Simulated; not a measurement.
RbSnF₃. A set of calculations on one system.

Space group R-3; not relaxed (largest force 0.4 eV/Å); the calculation finds a residual pressure of about −3 GPa at this fixed cell. The cell comes from a database of computed structures, not from a measurement.

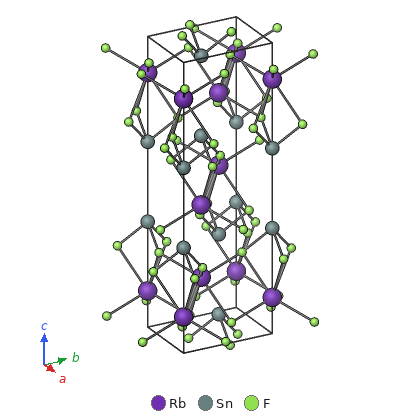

The conventional cell.

```xyz
30
Lattice="6.7607 0.0000 0.0000 -3.3804 5.8549 0.0000 0.0000 0.0000 15.6775" Properties=species:S:1:pos:R:3 pbc="T T T"
Rb    0.0000    0.0000    1.9518
Rb    3.3804    1.9516    7.1776
Rb    0.0000    3.9033   12.4034
Rb    3.3804    1.9516    3.2741
Rb    0.0000    3.9033    8.4998
Rb    0.0000    0.0000   13.7256
Sn    0.0000    3.9033    0.4576
Sn    0.0000    0.0000    5.6834
Sn    3.3804    1.9516   10.9092
Sn    0.0000    3.9033    4.7683
Sn    0.0000    0.0000    9.9941
Sn    3.3804    1.9516   15.2198
F     2.7130    4.3897    4.3409
F     2.7130    0.4865    9.5667
F    -0.6673    2.4381   14.7925
F     5.8255    1.3106    4.3409
F     2.4452    3.2622    9.5667
F    -0.9352    5.2138   14.7925
F     1.6026    0.1546    4.3409
F     4.9829    2.1063    9.5667
F     1.6026    4.0579   14.7925
F     4.0477    3.4168    0.8850
F     0.6674    5.3685    6.1108
F     0.6674    1.4652   11.3365
F     1.7778    1.7970    0.8850
F    -1.6026    3.7487    6.1108
F     1.7778    5.7003   11.3365
F     4.3156    0.6411    0.8850
F     0.9352    2.5927    6.1108
F    -2.4451    4.5444   11.3365
```

These are results of an electronic-structure code, DFT LDA, scalar-relativistic, plane waves, PAW, not measurements.

Core electrons are frozen (PAW), so the maps are meaningful between the atoms, not at the nuclei.

Part 1: Bonding charge

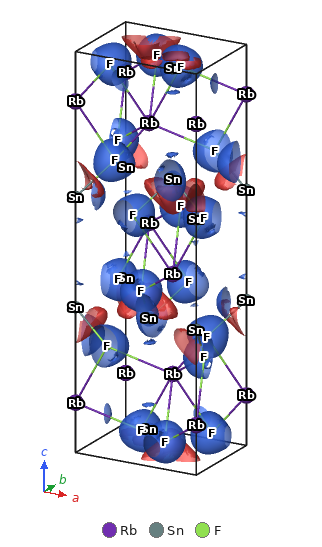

Density of the crystal less the sum of free-atom densities: blue surfaces at +0.06 and red ones at −0.06 e/Å³, in the conventional cell seen slightly off an axis (the regions close to the nuclei are left out). Cores are masked to 1.0 Å (Rb), 0.9 Å (Sn) and 0.6 Å (F).

Q: Where does charge go when the atoms form this crystal?

A: F–Sn (2.10 Å): Δρ is about zero at the midpoint (close to a masked core, so read it with care). F–Rb (2.74 Å): Δρ is about zero at the midpoint, so little or no bond charge builds up halfway. Over the whole cell, outside the masked cores, the largest gain, 0.15 e/Å³, lies 0.7 Å from a fluorine nucleus, and the largest loss lies at the edge of the masked core of Sn. In all about 0.21 e an atom is rearranged against the free atoms. Bader charges: Rb +0.89, Sn +1.48 and F −0.79 e.

Part 2: One group of states

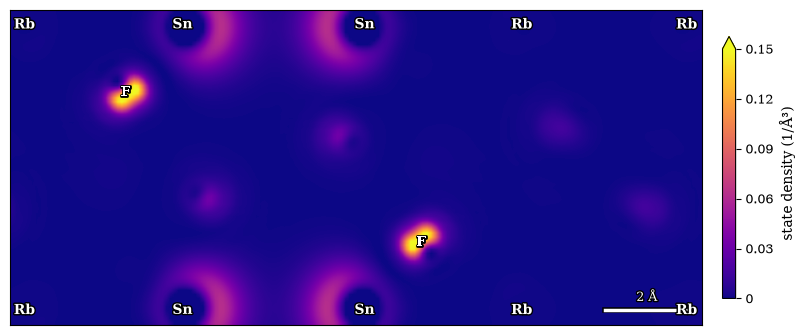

Density of the Kohn–Sham states from −1.8 to 0.0 eV about the valence-band maximum (the whole upper valence band), scaled to one electron a cell: a map on the (11̄0) plane of the conventional cell.

Q: What is the character of these states?

A: Projected on a minimal set of atomic orbitals (Löwdin), they are Sn 5s (40 %), F 2p (40 %) and Sn 5p (15 %).
In space (atomic cells sized by Bader volumes) the density divides as Sn about 55 %, F about 45 % and Rb little.
It nearly vanishes midway along the shortest F–Sn contact.
It nearly vanishes midway along the shortest F–Rb contact.
The group holds 4 electrons when full, in the cell of the calculation (10 atoms).
Little of the density lies between the atoms' surroundings.

Part 3: Doping

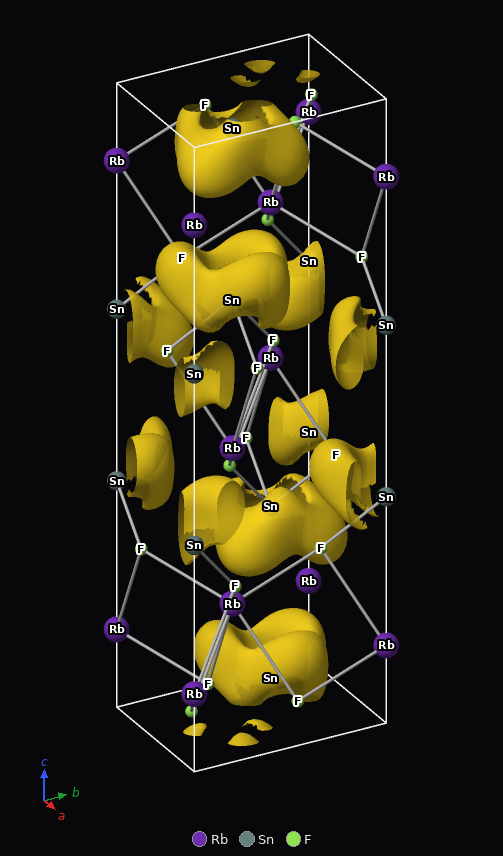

Where the extra electron sits when 0.25 electron is added to the 10-atom cell of the calculation (uniform compensating background, atoms fixed); the change of density for each carrier, counted positive where the carrier is: yellow surfaces at +0.01, none at −0.01 1/Å³, in the conventional cell seen slightly off an axis (the regions close to the nuclei are left out). Cores are masked to 1.0 Å (Rb), 0.9 Å (Sn) and 0.6 Å (F).

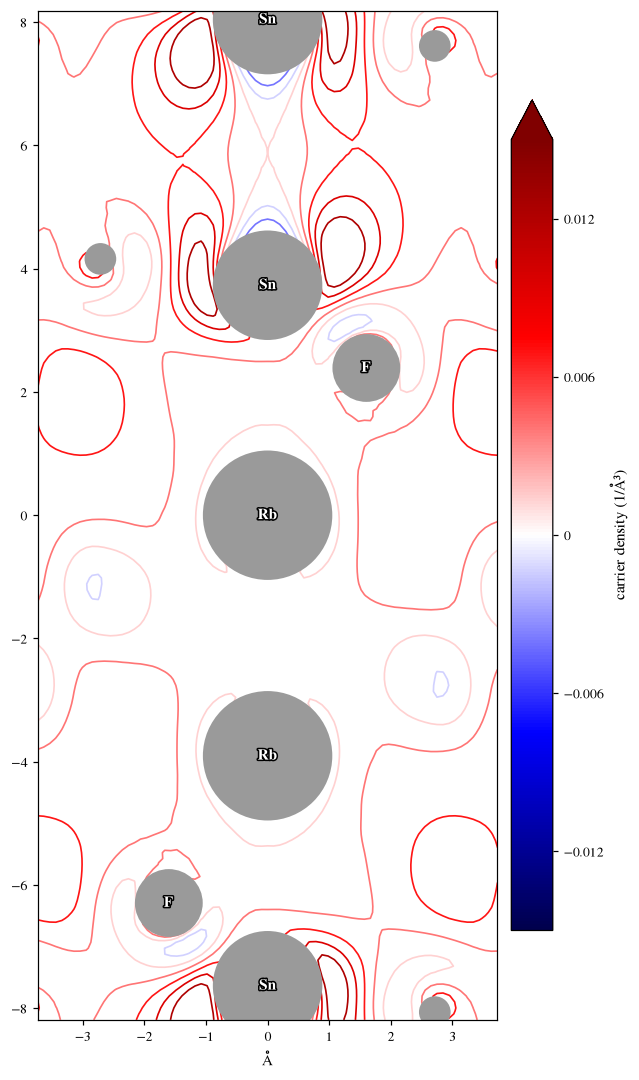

Also shown: a map on the (100) plane of the conventional cell, with grey discs over the atomic cores.

Q: Describe the change of density.

A: Summed over atomic cells sized by the Bader volumes, the added electron divides as Sn about 40 %, F about 35 % and Rb about 25 %; the most favoured element is Sn, which fills 25 % of the volume.
Over the whole cell, outside the cores, it is densest 1.2 Å from a tin nucleus and 1.8 Å from a fluorine one.
The counter-flow of charge adds up to under 0.1 e for each carrier.
These are shares of the net change, screening included; the states that take the carrier can be more concentrated.

Part 4: Moving an atom

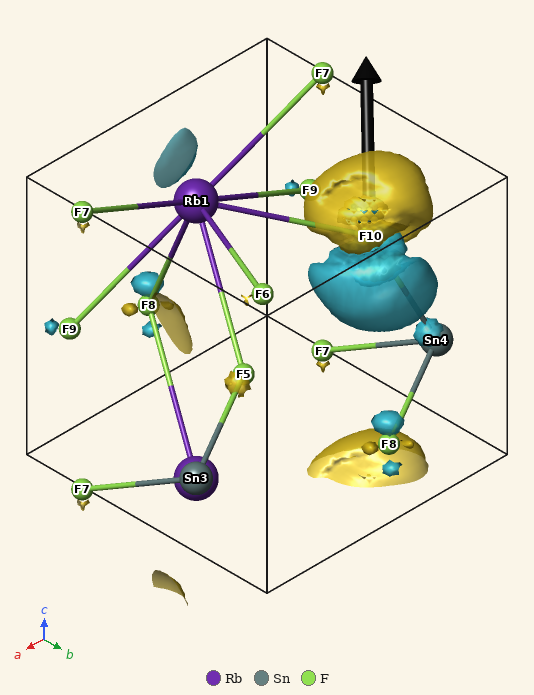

F10 was moved by 0.15 Å roughly along [−1 −1 2] in the axes of the cell drawn (arrow, not to scale). Change of the density less the rigid motion of the neutral atom's own density: yellow surfaces at +0.01 and cyan ones at −0.01 e/Å³, in the cell of the calculation (origin moved) seen along [111].

Not relaxed before the move (largest force 0.4 eV/Å).

Q: How do the electrons respond beyond following the atom?

A: About 0.12 e is rearranged in the cell. Outside the cores the largest gain lies at the edge of the masked core of F, and the largest loss lies there too, on other sides.

Q: How much does the computed force on the atom change?

A: The force on it changes by 0.40 eV/Å along the move, against it: a stiffness of about 2.7 eV/Å² for this sublattice shift.

Part 5: Putting it together

The electron favours Sn (40 % of it on 25 % of the volume), in line with the bottom of the conduction band, which is mainly Sn 5p. A carrier enters the states at the band edge, and screening then spreads part of it over the cell.

Cost: 4 timed runs behind this (inputs of 10 atoms) took 23 s to 2.5 min of wall time each, on 2 threads of Arm Neoverse N1. Launch command: `dft run input.yaml --threads 2 --pin off --max-ram 4096MiB --backend cpu --events-out ev --progress --plain --runs-dir out`. The hosts were shared, so the times are rough. The program was a development build.
